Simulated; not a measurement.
# How the atoms sit in HCl

HCl, orthorhombic, space group Cmc2₁ (No. 36), a = 6.375 Å, b = 5.145 Å and c = 4.934 Å. Cell and atoms were relaxed with PBEsol.

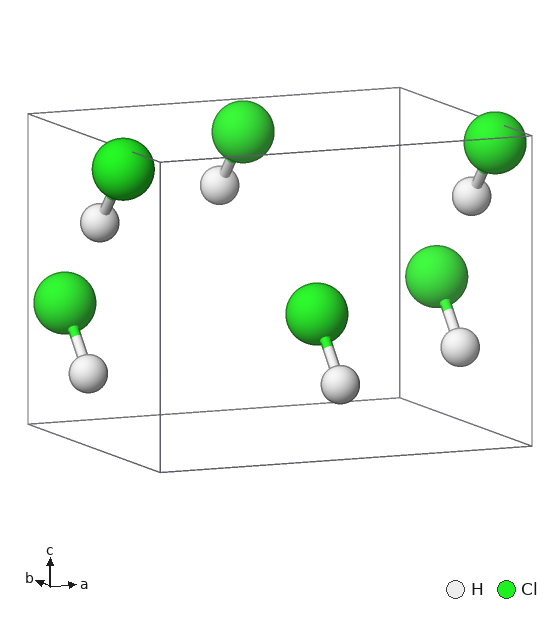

Thin lines mark the conventional cell.

Each H has one Cl neighbour, 1.34 Å away. Each Cl is bound to one H. The bonds drawn end within small groups of atoms, which aren't bound to one another.

The conventional cell holds 4 formula units in 161.8 Å³, which makes a density of 1.50 g/cm³. Whether HCl takes this structure at room conditions isn't tested here.

Run time: 40 s on 4 threads of Arm Neoverse V2, shared host (cell relaxation, PBEsol, HCl, 4 atoms, k-mesh 6×6×4, cutoff 420 eV).
